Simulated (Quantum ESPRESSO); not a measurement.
# 1T-ZrS₂ bilayer: density of states by element and shell

1T-ZrS₂ bilayer, with a = 3.630 Å in the plane. A PBEsol calculation by Quantum ESPRESSO (a plane-wave cutoff of 544 eV and 12 × 12 × 1 k-points). The curves are smoothed (Gaussian, σ = 0.1 eV). Zero is the top of the valence band.

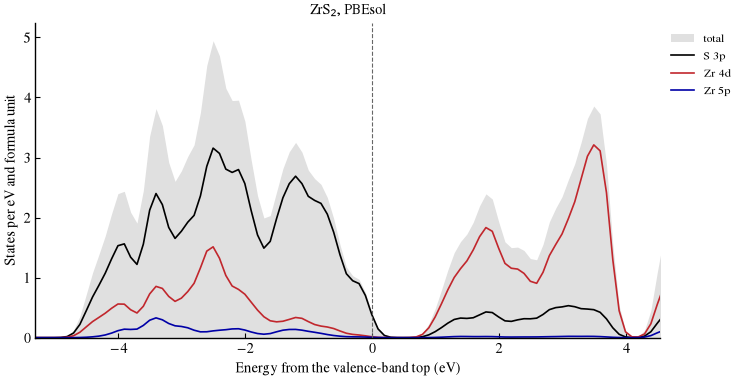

The uppermost 1 eV of the filled states is mostly S 3p (89 %). Above the gap of 1.0 eV, the first 1.5 eV of empty states are mostly Zr 4d (75 %) with S 3p (19 %). The tallest filled peak in the plot stands near −2.5 eV and is mostly S 3p (64 %) with Zr 4d (30 %).

PBEsol as a rule gives too small a gap.

Measured cost of this study's runs, whether or not they are used above (PBEsol, ZrS2, 6 atoms, k-mesh 12×12×1, cutoff 544.2 eV), all on 8 MPI ranks of AMD EPYC 9B14 (Zen 4), shared host:

| program | run | wall time |
| --- | --- | --- |
| Quantum ESPRESSO's pw.x | SCF | 25 s |
| Quantum ESPRESSO's projwfc.x | projections | 1.7 s |

Each time is that of one step. Some steps read the files of earlier runs, which need not all be listed here.

[This study's Quantum ESPRESSO runs used version 7.5.]
